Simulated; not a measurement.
# Run report: ZrTiO$_{4}$, single-point calculation

System: ZrTiO$_{4}$ (P-4m2, 12 atoms in the cell).
Method: DFT PBE, scalar-relativistic, plane waves, PAW, no spin polarisation.

The structure derives from a Materials Project entry. It belongs to a series of runs on one base structure; here: band edges sought over the zone.

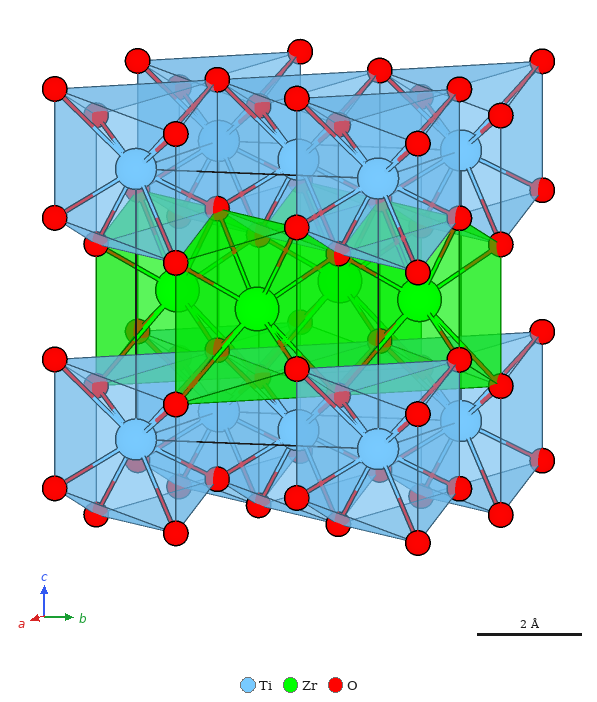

Figure 1. The structure as given in the input (polyhedral view of the cell of the calculation, seen slightly off an axis; polyhedra are completed across the faces of the cell).

Input file
```yaml
crystal:
  lattice:
    - [3.5125504247, -3.5125504247, 0.0]
    - [3.5125504247, 3.5125504247, 0.0]
    - [0.0, 0.0, 5.2869418977]
  atoms:
    - { symbol: Ti, position: [0.5, 0.5, 0.0] }
    - { symbol: Ti, position: [0.0, 0.0, 0.0] }
    - { symbol: Zr, position: [0.0, 0.5, 0.5] }
    - { symbol: Zr, position: [0.5, 0.0, 0.5] }
    - { symbol: O, position: [0.25, 0.75, 0.3125791681] }
    - { symbol: O, position: [0.75, 0.25, 0.3125791681] }
    - { symbol: O, position: [0.75, 0.25, 0.8361440048] }
    - { symbol: O, position: [0.25, 0.75, 0.8361440048] }
    - { symbol: O, position: [0.75, 0.75, 0.6874208319] }
    - { symbol: O, position: [0.25, 0.25, 0.6874208319] }
    - { symbol: O, position: [0.25, 0.25, 0.1638559952] }
    - { symbol: O, position: [0.75, 0.75, 0.1638559952] }
basis:
  ecutwfc: 420
kpoints:
  mp_grid: { grid: [6, 6, 4] }
  band_path: { path: [VBM, CBM], npoints: 2 }
hamiltonian:
  xc: pbe
scf:
  occupations: { method: gaussian, width: 0.02 }
output:
  forces: true
  stress: true
  eigenvalues: true
checkpoint:
  read: start.run
  write: ck
  compress: false
  write_wavefunctions: false
  write_every: 100000
```

Run on 2 threads of Intel Xeon (Sapphire Rapids), 32 GiB of memory available, shared host.

Launched with:
```bash
dft run input.yaml --threads 2 --pin off --max-ram 5120MiB --backend cpu --events-out ev --progress --plain --runs-dir out
```

Output
```
Engine: dft, x86_64-unknown-linux-gnu
Pseudopotentials: kind: paw
Pseudopotential: Ti, paw, valence charge 12, recommended cutoff 420 eV (normal), Ti.paw
Pseudopotential: Zr, paw, valence charge 12, recommended cutoff 420 eV (normal), Zr.paw
Pseudopotential: O, paw, valence charge 6, recommended cutoff 420 eV (normal), O.paw
Functional definition: PBE
  parameter kappa = 0.804
  parameter beta = 0.06672455060314922
  exchange = pbe_x(kappa = kappa, mu = beta*pi^2/3)
  correlation = pbe_c(beta = beta)
Crystal: 12 atoms, lattice volume = 130.461 Å³
Basis set: ecut = 420 eV, 2581 PW (Γ), exchange–correlation on 72×72×72 points (8 copies of the dense FFT grid, shifted against one another)
Bands: 60, of which v1, the nominal top of the filled ones, is band 48 counted from 1 (47 counted from 0)
Symmetry: 16 space group operations
Space group: P-4m2 (ITA 115), of the structure as read, at distance tolerance 5.1e-5 Å
k-points: 30 of 144 (time reversal used)
Non-local potential: Ti, projectors of the file, l = 0: 3, l = 1: 2, l = 2: 3, l = 3: 1
Non-local potential: Zr, projectors of the file, l = 0: 3, l = 1: 2, l = 2: 2, l = 3: 2
Non-local potential: O, projectors of the file, l = 0: 2, l = 1: 2, l = 2: 1
PAW form: soft (Blöchl's): semilocal exchange-correlation on the pseudo side does not see the compensation charge
PAW one-centre angular grid: Ti, 590 points (default); XC on 64 Gauss nodes
PAW one-centre angular grid: Zr, 590 points (default); XC on 64 Gauss nodes
PAW one-centre angular grid: O, 110 points (default); XC on 64 Gauss nodes
Initial density: read from a saved state, or passed on in memory by an earlier SCF of this step, an earlier step, the calling program or the single point that the run made first
Initial wavefunctions: pseudopotential atomic-orbital guess
Functional: x = pbe(κ = 0.804, μ = 0.2195149727645171), c = pbe(β = 0.06672455060314922)
iter 1 solved again at ethr=3.27e-8 eV; its pass at ethr=3.10e-3 eV (dr2=3.14e-5 eV) is discarded
SCF iter   1: F=—  HF=-17923.863058 eV  |F-HF|=—  |Δ(HF+E_count)|=         —  Δρ=1.18e-6  dr2=1.16e-9  ethr=3.27e-8  ⟨swp⟩=3.3  Hψ=12046  notcnv=0
eigensolver tolerance schedule: the retry pair's looser diagonalisation over-reported the residual by 27054.78 of it (diagonalisation noise at 0.40 of the residual, at the tolerance the schedule requests for it); recorded, not acted on — ethr = c·dr2/N_el stays at c = 1.0e-1
preconditioner: auto → Resta (q_TF=auto, 2.592 Å⁻¹)  ε∞=5.7  [insulator: Δε(μ)=2.406 eV  Ē_g=13.054 eV  σ=0.020 eV  W_gap=1.00  n_scr=32 (ndim 8)  ℏωp=28.3 eV  f_vac=0.016  D(μ)=0.00/eV (n_scr^D=0)  ε∞_Penn≈5.7]
SCF iter   2: F=-17923.863058 eV  HF=-17923.863058 eV  |F-HF|=6.18e-10  |Δ(HF+E_count)|=   4.26e-9  Δρ=8.32e-7  dr2=6.87e-10  ethr=1.21e-12  ⟨swp⟩=6.6  Hψ=6270  notcnv=0
SCF 1 converged in 2 iterations: F = -17923.863058 eV  dr2 = 6.87e-10
  greatest PAW one-centre occupation: 0.999 electrons in one spin orbital (limit 2), on the Ti atom at site 1 (counted from 0), in its partial waves of l = 0
NSCF: frozen V_eff on 40 k-points
NSCF: frozen V_eff on 40 k-points
NSCF: frozen V_eff on 40 k-points
NSCF: frozen V_eff on 40 k-points
NSCF: frozen V_eff on 12 k-points
NSCF: frozen V_eff on 17 k-points
NSCF: frozen V_eff on 13 k-points
NSCF: frozen V_eff on 18 k-points
NSCF: frozen V_eff on 16 k-points
NSCF: frozen V_eff on 3 k-points
NSCF: frozen V_eff on 11 k-points
NSCF: frozen V_eff on 3 k-points
SCF converged after 2 iterations
Free energy (F): -17923.863058 eV
Harris-Foulkes:  -17923.863058 eV  (|F-HF|=6.18e-10)
Internal energy: -17923.863058 eV  (E = F + TS)
E sigma→0 (E₀):  -17923.863058 eV
Fermi energy:    11.285761 eV
--- Per-component energies (eV) ---
  E_band       = -521.309873
  E_kinetic    = 2617.670122
  E_local      = -5285.944125  (includes V_loc(G=0)·N_el)
  E_nonlocal   = 541.466684
  E_hartree    = 1884.262428
  E_xc         = -1115.295985
  E_vxc        = -1387.816095  (∫ρ·V_xc dr)
  E_paw        = -9259.285438  (= ΣΔE_a)
  E_vpaw       = -775.231193  (= ΣTr[D̂ρ^β])
  E_aug_tail   = 0.020138  (compensation charges beyond the density's cutoff)
  E_ewald      = -7306.756881
  E_smearing   = -0.000000  (= −TS)
  E_closure    = 0.000000  (closes the sum)
  Σ components = -17923.863058   (vs F -17923.863058, Δ=0.00e0)
--- Forces (eV/Å), atoms counted from 1 ---
  atom   1  Ti    -0.00000000    -0.00000000     0.00000000
  atom   2  Ti    -0.00000000     0.00000000     0.00000000
  atom   3  Zr    -0.00000000     0.00000000     0.00000000
  atom   4  Zr    -0.00000000     0.00000000     0.00000000
  atom   5  O     -0.00000000     0.00000000    -0.00576193
  atom   6  O     -0.00000000     0.00000000    -0.00576193
  atom   7  O      0.00000000     0.00000000    -0.00548179
  atom   8  O      0.00000000     0.00000000    -0.00548179
  atom   9  O     -0.00000000     0.00000000     0.00576193
  atom  10  O     -0.00000000     0.00000000     0.00576193
  atom  11  O      0.00000000     0.00000000     0.00548179
  atom  12  O      0.00000000     0.00000000     0.00548179
  max |Σ_I F_I| component: 3.04e-17 eV/Å
--- Stress (GPa, compression-positive) ---
        0.025541      -0.000000       0.000000
        0.000000       0.025541       0.000000
        0.000000       0.000000      -0.058958
  P = ⅓ Tr σ = -0.0026 GPa (-0.026 kbar)
--- Band table (eV; the first three rows and the last of 30) ---
  k-point 0: bands = ["-46.6404", "-46.6300", "-37.1401", "-37.0927", "-22.9223", "-22.8893", "-22.8786", "-22.8786", "-22.7662", "-22.7662", "-15.7260", "-15.7260", "-15.4728", "-15.2237", "-15.1628", "-15.1628", "-7.6269", "-6.2260", "-6.0959", "-6.0959", "-6.0279", "-5.6358", "-5.6358", "-5.5276", "4.7546", "5.1078", "5.4748", "5.5915", "5.8511", "5.8511", "6.6130", "7.2523", "7.2523", "7.4183", "7.5016", "7.5016", "8.4179", "8.4179", "8.6191", "8.7374", "8.8218", "9.2116", "9.2597", "9.3927", "9.3927", "9.7915", "10.0338", "10.0338", "12.4886", "12.7859", "13.4322", "13.5396", "13.5396", "13.8928", "14.9779", "15.0110", "15.2783", "15.2783", "15.3810", "15.6728"]
  k-point 1: bands = ["-46.6404", "-46.6300", "-37.1402", "-37.0927", "-22.9218", "-22.8894", "-22.8784", "-22.8784", "-22.7661", "-22.7661", "-15.7268", "-15.7268", "-15.4811", "-15.2248", "-15.1629", "-15.1629", "-7.4243", "-6.3507", "-6.1617", "-6.1617", "-6.0837", "-5.6054", "-5.5632", "-5.5632", "4.9744", "5.3856", "5.7867", "5.9488", "5.9488", "6.1721", "6.3725", "7.1000", "7.1000", "7.1149", "7.4530", "7.4530", "8.0304", "8.1186", "8.6244", "8.7728", "8.7728", "9.0390", "9.0893", "9.0893", "9.4166", "9.7924", "10.0570", "10.0570", "12.5040", "12.8573", "13.4632", "13.5354", "13.5354", "14.0074", "14.9484", "15.1998", "15.2452", "15.2452", "15.2502", "15.5897"]
  k-point 2: bands = ["-46.6404", "-46.6300", "-37.1402", "-37.0926", "-22.9213", "-22.8895", "-22.8781", "-22.8781", "-22.7661", "-22.7661", "-15.7277", "-15.7277", "-15.4894", "-15.2259", "-15.1630", "-15.1630", "-6.9224", "-6.8997", "-6.2144", "-6.2144", "-5.9183", "-5.7785", "-5.5038", "-5.5038", "5.3692", "5.8995", "5.9267", "6.1035", "6.1035", "6.5260", "6.6378", "6.7493", "6.7493", "6.9442", "7.3575", "7.6914", "7.7635", "7.7635", "7.8886", "8.4326", "8.6776", "8.6776", "9.0213", "9.0213", "9.6494", "9.9772", "10.0792", "10.0792", "12.5196", "12.9285", "13.5060", "13.5312", "13.5312", "14.1297", "14.9186", "15.1585", "15.2121", "15.2121", "15.3808", "15.4987"]
  k-point 29: bands = ["-46.6351", "-46.6351", "-37.1163", "-37.1163", "-22.9060", "-22.9060", "-22.8854", "-22.8854", "-22.7608", "-22.7608", "-15.7578", "-15.7578", "-15.3509", "-15.3509", "-15.1385", "-15.1385", "-6.6616", "-6.6616", "-6.4079", "-6.4079", "-6.0157", "-6.0157", "-5.4675", "-5.4675", "6.0862", "6.0862", "6.1615", "6.1615", "6.7109", "6.7109", "6.7434", "6.7434", "6.9485", "6.9485", "7.7017", "7.7017", "8.2522", "8.2522", "8.2801", "8.2801", "8.3546", "8.3546", "8.7184", "8.7184", "9.3597", "9.3597", "9.4143", "9.4143", "12.6510", "12.6510", "13.3023", "13.3023", "13.4154", "13.4154", "14.2838", "14.2838", "15.1236", "15.1236", "15.1680", "15.1680"]
```

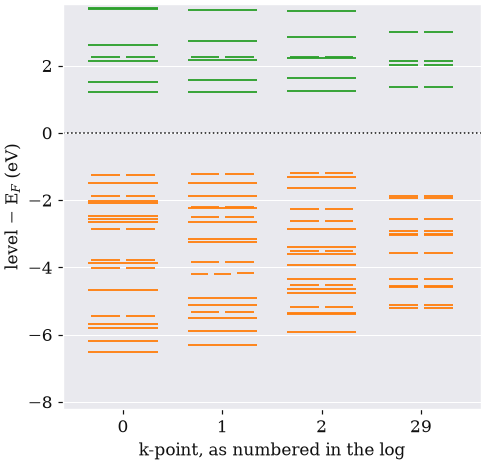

Figure 2. Kohn–Sham levels near the Fermi level (dotted) at the few k-points that the log prints; levels within 0.02 eV of each other stand side by side. Among these points the highest filled and lowest empty levels are 2.41 eV apart, which is the gap on the mesh.

Key numbers

```tsv
quantity	value
outcome	converged
space group (tolerance 0.01 Å)	P-4m2 (115)
electrons treated	96
free energy	−17923.8631 eV
Fermi energy	11.286 eV
gap on the k-point mesh	2.41 eV
gap on the band path	2.40 eV
pressure	0.00 GPa
largest force (length of the vector)	0.006 eV/Å
wall time	48 s (CPU time 95 s)
peak memory	0.58 GiB
```
